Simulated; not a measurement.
Geometry relaxation, with input and output: Al2Ga2HCN4 (part 1 of 5)

- system: Al2Ga2HCN4 (slab, 10 atoms in the cell)
- method: DFT r2SCAN, scalar-relativistic, plane waves, PAW, spin-polarised

The structure derives from a Materials Project entry. The input holds or restrains some coordinates. Forces given for the steps count only the free coordinates. It belongs to a series of runs on one base structure; here: CH put at a hollow N-Al site.

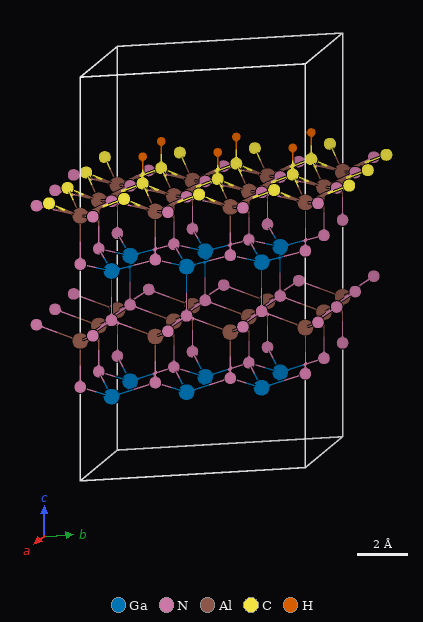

**Figure 1.** The input geometry (ball-and-stick view of the 2 × 3 repeat of the cell, with the vacuum cut short, seen slightly off an axis; bonded neighbours outside the cell are drawn too). An atom can appear more than once, as a periodic image.

## The input
```yaml
crystal:
  lattice:
    - [3.1433640905, 0.0, 0.0]
    - [-1.5716820452, 2.7222331557, 0.0]
    - [0.0, 0.0, 28.324781363]
  atoms:
    - { symbol: Ga, position: [0.6666666667, 0.3333333333, 0.3000905776] }
    - { symbol: "N", position: [0.0, 0.0, 0.3235162614] }
    - { symbol: Al, position: [0.0, 0.0, 0.3903567276] }
    - { symbol: "N", position: [0.6666666667, 0.3333333333, 0.4106556412] }
    - { symbol: Ga, position: [0.6666666667, 0.3333333333, 0.4821654282] }
    - { symbol: "N", position: [0.0, 0.0, 0.5016913886] }
    - { symbol: Al, position: [0.0, 0.0, 0.5718191084] }
    - { symbol: "N", position: [0.6666666667, 0.3333333333, 0.583209328] }
    - { symbol: C, position: [0.3333333333, 0.6666666667, 0.5994495239], spin: 1.0 }
    - { symbol: H, position: [0.3333333333, 0.6666666667, 0.6382847751] }
basis:
  ecutwfc: 500
kpoints:
  mp_grid: { grid: [9, 9, 1] }
hamiltonian:
  xc: r2scan
scf:
  occupations: { method: gaussian, width: 0.05 }
output:
  forces: true
  eigenvalues: true
  populations: true
magnetization:
  spin_polarized: true
relax:
  adjacent_minimum: "off"
  f_tol: 0.03
  max_steps: 70
  constraints: [{ sites: [0, 1, 2, 3] }]
efield:
  axis: 3
  dipole_correction: true
  ramp_width: 0.04
```

Machine: 2 threads of AMD EPYC (Zen 3), 189 GiB of memory available, shared host.

Launch command:
```bash
dft run input.yaml --threads 2 --pin off --max-ram 5120MiB --backend cpu --events-out ev --progress --plain --runs-dir out
```

## Output
```
Engine: dft, x86_64-unknown-linux-gnu
Pseudopotentials: kind: paw
Pseudopotential: Ga, paw, valence charge 13, recommended cutoff 500 eV (meta_gga), Ga.paw
Pseudopotential: N, paw, valence charge 5, recommended cutoff 500 eV (meta_gga), N.paw
Pseudopotential: Al, paw, valence charge 3, recommended cutoff 500 eV (meta_gga), Al.paw
Pseudopotential: C, paw, valence charge 4, recommended cutoff 500 eV (meta_gga), C.paw
Pseudopotential: H, paw, valence charge 1, recommended cutoff 500 eV (meta_gga), H.paw
Functional definition: r2SCAN
  parameter k0 = 0.174
  parameter k1 = 0.065
  parameter a1 = 4.9479
  exchange = r2scan_x(k0 = k0, k1 = k1, a1 = a1)
  correlation = r2scan_c
Crystal: 10 atoms, lattice volume = 242.374 Å³
Basis set: ecut = 500 eV, 6115 PW (Γ), exchange–correlation on 96×96×864 points (64 copies of the dense FFT grid, shifted against one another)
Bands: 39, of which v1, the nominal top of the filled ones, is band 29 counted from 1 (28 counted from 0)
Symmetry: 6 space group operations
k-points: 12 of 81 (time reversal used)
Non-local potential: Ga, projectors of the file, l = 0: 2, l = 1: 2, l = 2: 3, l = 3: 1
Non-local potential: N, projectors of the file, l = 0: 2, l = 1: 2, l = 2: 1
Non-local potential: Al, projectors of the file, l = 0: 2, l = 1: 2, l = 2: 1
Non-local potential: C, projectors of the file, l = 0: 2, l = 1: 2, l = 2: 1
Non-local potential: H, projectors of the file, l = 0: 2, l = 1: 1
PAW form: soft (Blöchl's): semilocal exchange-correlation on the pseudo side does not see the compensation charge
PAW frozen core: Ga, regenerated for the run's functional (the file was generated under x = pbe(κ = 0.804, μ = 0.2195149727645171), c = pbe(β = 0.06672455060314922))
PAW frozen core: N, regenerated for the run's functional (the file was generated under x = pbe(κ = 0.804, μ = 0.2195149727645171), c = pbe(β = 0.06672455060314922))
PAW frozen core: Al, regenerated for the run's functional (the file was generated under x = pbe(κ = 0.804, μ = 0.2195149727645171), c = pbe(β = 0.06672455060314922))
PAW frozen core: C, regenerated for the run's functional (the file was generated under x = pbe(κ = 0.804, μ = 0.2195149727645171), c = pbe(β = 0.06672455060314922))
PAW one-centre angular grid: Ga, 590 points (default); XC on 160 Gauss nodes
PAW one-centre angular grid: N, 302 points (default); XC on 160 Gauss nodes
PAW one-centre angular grid: Al, 302 points (default); XC on 160 Gauss nodes
PAW one-centre angular grid: C, 302 points (default); XC on 239 of its mesh's 2573 points in the sphere
PAW one-centre angular grid: H, 302 points (default); XC on 160 Gauss nodes
Initial density: superposition of atomic densities (neutral atoms: chi_scale 0, normalization atom)
Starting moments: Σ|m| = 1 μB on 1 of 10 sites
Initial wavefunctions: pseudopotential atomic-orbital guess
Functional: x = r2scan, c = r2scan; τ floored in thin density (d = 2e-4 eV/Å³)
```

Time and hardware: the r2SCAN relaxation behind this (10 atoms in its input) took 28 min of wall time on 2 threads of AMD EPYC (Zen 3). The machine was shared, and the program was a development build.
